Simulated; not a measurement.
The system is EuFe2As2, space group I4/mmm.

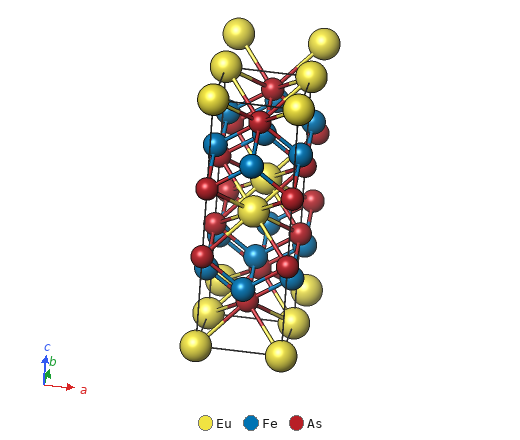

The structure (europium yellow, iron blue, arsenic red). 1×2×1 conventional cells are drawn. Some periodic images of atoms are drawn too.

Symmetry: I4/mmm, No. 139, tetragonal system. The conventional cell has a = 3.906 Å, b = 3.906 Å, c = 12.125 Å, α = 90.00°, β = 90.00°, γ = 90.00°. Nearest to Eu lie 8 As at 3.23 Å and 8 Fe at 3.61 Å. Nearest to Fe lie 4 As at 2.38 Å and 4 Fe at 2.76 Å and 4 Eu at 3.61 Å. Nearest to As lie 4 Fe at 2.38 Å and 4 Eu at 3.23 Å. Farther neighbours are not listed.

```cif
data_structure
_symmetry_space_group_name_H-M 'P 1'
_symmetry_Int_Tables_number 1
_cell_length_a 6.6619
_cell_length_b 6.6619
_cell_length_c 6.6619
_cell_angle_alpha 145.904
_cell_angle_beta 145.904
_cell_angle_gamma 48.989
_cell_volume 92.50
loop_
_atom_site_label
_atom_site_type_symbol
_atom_site_fract_x
_atom_site_fract_y
_atom_site_fract_z
_atom_site_occupancy
Eu1 Eu 0.00000 0.00000 0.00000 1
Fe2 Fe 0.25000 0.75000 0.50000 1
Fe3 Fe 0.75000 0.25000 0.50000 1
As4 As 0.36250 0.36250 0.00000 1
As5 As 0.63750 0.63750 0.00000 1
```

Computed with an electronic-structure code: PBEsol with U = 6 eV on Eu f; plane-wave spin-polarised DFT, collinear, default PAW files, self-consistent single point. Run with cutoff 420 eV, 16×16×16 k-mesh, Fermi-Dirac occupations, smearing width 0.05 eV, initial order ferro +++, supercell matrix ([1, 0, 0], [0, 1, 0], [0, 0, 1]), start orbitals atoms, starting moments 7 2.8 2.8 0 0 μB. The run is spin-polarised. Functional: PBEsol with U = 6 eV on Eu f. The cell is a database entry; whether it is the phase that this substance takes at low temperature was not checked, so the results belong to this structure alone. The 4f shell is half filled, so it carries no orbital moment to first order.

What does the calculation give for the site moment?

By Hund's rule a half-filled 4f shell holds seven parallel spins, so Eu carries about 7 μB. The site moments add up to 8.18 μB, near the cell's 8.41 μB; the rest lies between the atoms. Symmetry leaves 3 kinds of site among the 5 atoms, and equivalent atoms carry values of equal size. Of the site moment by atom, the largest in size is 6.93 μB, on Eu1.

Site moment by atom:

```csv
atom,site moment (μB)
Eu1,6.93
Fe2,0.68
Fe3,0.68
As4,-0.05
As5,-0.05
```

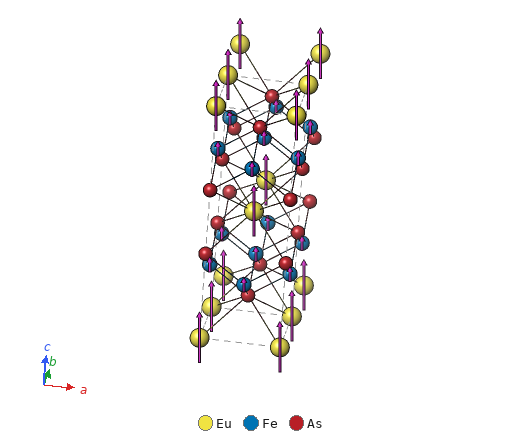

Site moment as arrows, the longest 6.93 μB. Up and down stand for the sign. Arrows give size and sign along the axis of quantisation, drawn up and down the page. Each arrow also spans its atom, so small moments look longer than they are. 1×2×1 conventional cells are drawn.

Measured cost: 6.6 min on 4 threads of Arm Neoverse V2, shared host (SCF, PBEsol+U, spin-polarised, EuFe2As2, 5 atoms, k-mesh 16×16×16, cutoff 420 eV).

[Logs and program files are shortened in this print: banners, set-up blocks, solver, clock and traceback lines can be left out without a mark of their own.]

[Logs are printed without paths, hosts, clocks, repeated set-up lines and the standing remarks that a program may print on its own settings, such as how far it seeks lower states.]

[Hosts, paths, dates, database ids (printed as entryN), source tags and the programs' standing remarks are cut or masked in the printed files.]

[Where a cell is said to come from a database of computed structures, the database is the Materials Project.]
